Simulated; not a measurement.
# Ba2NiWO6: the cost of one run

Computed with an electronic-structure code (DFT PBE+U (U_eff = 6.2 eV on Ni 3d), scalar-relativistic, plane waves, PAW, unless a step's input says otherwise).

### Step 1. The structure to begin with

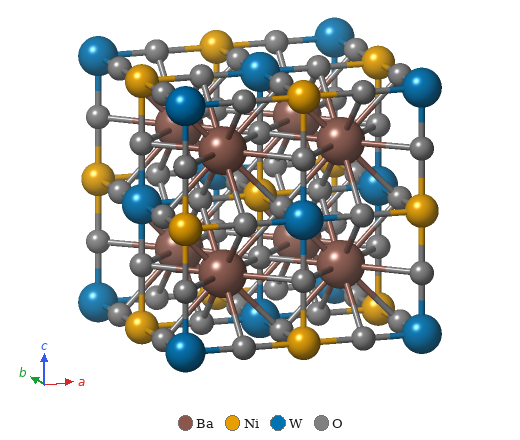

The starting structure, seen slightly off an axis (barium brown, nickel amber, tungsten blue, oxygen grey). Atoms on the faces are drawn again on the opposite ones. The cell drawn here is the conventional one.

Coordinates:

```cif
data_structure
_symmetry_space_group_name_H-M 'P 1'
_symmetry_Int_Tables_number 1
_cell_length_a 5.7021
_cell_length_b 5.7021
_cell_length_c 5.7021
_cell_angle_alpha 60.000
_cell_angle_beta 60.000
_cell_angle_gamma 60.000
_cell_volume 131.10
loop_
_atom_site_label
_atom_site_type_symbol
_atom_site_fract_x
_atom_site_fract_y
_atom_site_fract_z
_atom_site_occupancy
Ba1 Ba 0.25000 0.25000 0.25000 1
Ba2 Ba 0.75000 0.75000 0.75000 1
Ni1 Ni 0.50000 0.50000 0.50000 1
W1 W 0.00000 0.00000 0.00000 1
O1 O 0.75300 0.24700 0.24700 1
O2 O 0.24700 0.75300 0.24700 1
O3 O 0.24700 0.75300 0.75300 1
O4 O 0.75300 0.24700 0.75300 1
O5 O 0.24700 0.24700 0.75300 1
O6 O 0.75300 0.75300 0.24700 1
```

The moments start at Ni 2.00 μB.

### Step 2. First run, at the start cell

input.yaml

```yaml
crystal:
  lattice:
    - [0.0, 4.032, 4.032]
    - [4.032, 0.0, 4.032]
    - [4.032, 4.032, 0.0]
  atoms:
    - { symbol: Ba, position: [0.25, 0.25, 0.25] }
    - { symbol: Ba, position: [0.75, 0.75, 0.75] }
    - { symbol: Ni, position: [0.5, 0.5, 0.5], spin: 2.0 }
    - { symbol: W, position: [0.0, 0.0, 0.0] }
    - { symbol: O, position: [0.753, 0.247, 0.247] }
    - { symbol: O, position: [0.247, 0.753, 0.247] }
    - { symbol: O, position: [0.247, 0.753, 0.753] }
    - { symbol: O, position: [0.753, 0.247, 0.753] }
    - { symbol: O, position: [0.247, 0.247, 0.753] }
    - { symbol: O, position: [0.753, 0.753, 0.247] }
basis:
  ecutwfc: 420
  ecutrho_ratio: 4
kpoints:
  mp_grid: { grid: [3, 3, 3] }
hamiltonian:
  xc: pbe
  hubbard: { sites: [{ species: Ni, l: d, u_eff: 6.2 }] }
scf:
  occupations: { method: gaussian, width: 0.05 }
output:
  forces: true
  stress: true
  eigenvalues: true
  populations: true
  hubbard: { sites: [{ species: Ni, l: d }] }
magnetization:
  spin_polarized: true
```

Started as:

```bash
$ dft run input.yaml --threads 8 --pin off --max-ram 22528MiB --backend cpu --events-out ev --progress --plain --runs-dir out
```

**Question.** How long does this run take on 8 threads of Intel Xeon at 2.70GHz, shared host, and how much memory does it need?

About 5.2 s, with a peak of 0.75 GiB.
